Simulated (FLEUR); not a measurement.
# Ni: moments and energy under compression and expansion

Nickel (Ni) in the cubic space group Fm3̄m; a = 3.524 Å. Two magnetic states were followed over a range of volumes, computed with LDA in FLEUR (14 × 14 × 14 k-points); the cell was scaled and nothing relaxed.

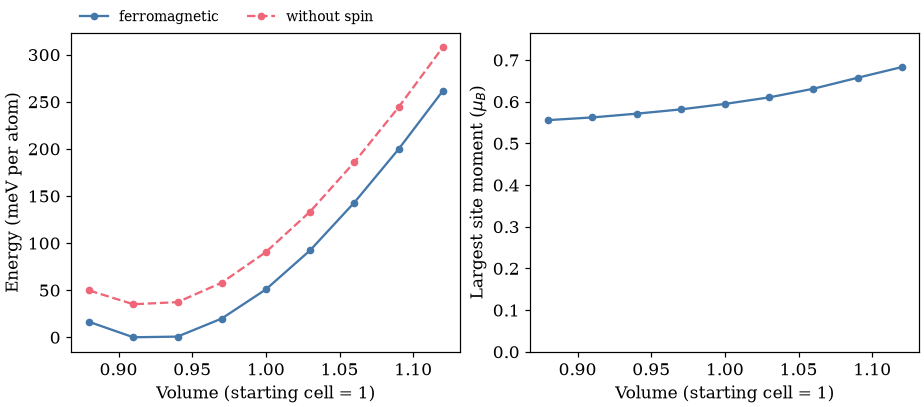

Of the states tried, the ferromagnetic one is lowest at every volume. In the ferromagnetic state the largest moment grows from 0.56 to 0.68 μB as the cell expands from 0.88 to 1.12. In experiment too, the crystal is a ferromagnet.

Wall times in the study that this comes from, which may hold more runs than are used here (FLEUR, SCF, Ni), all on 4 MPI ranks of Intel Xeon Platinum 8375C at 2.90GHz (Ice Lake), shared host:

| level | atoms | k-mesh | runs | wall time |
| --- | --- | --- | --- | --- |
| LDA, LAPW, spin-polarised | 1 | 14×14×14 | 9 | 4.6 to 7.6 s each |
| LDA, LAPW, spin-polarised | 2 | 14×7×14 | 9 | 77 s to 3.1 min each |
| LDA, LAPW | 1 | 14×14×14 | 9 | 2.2 to 3.7 s each |
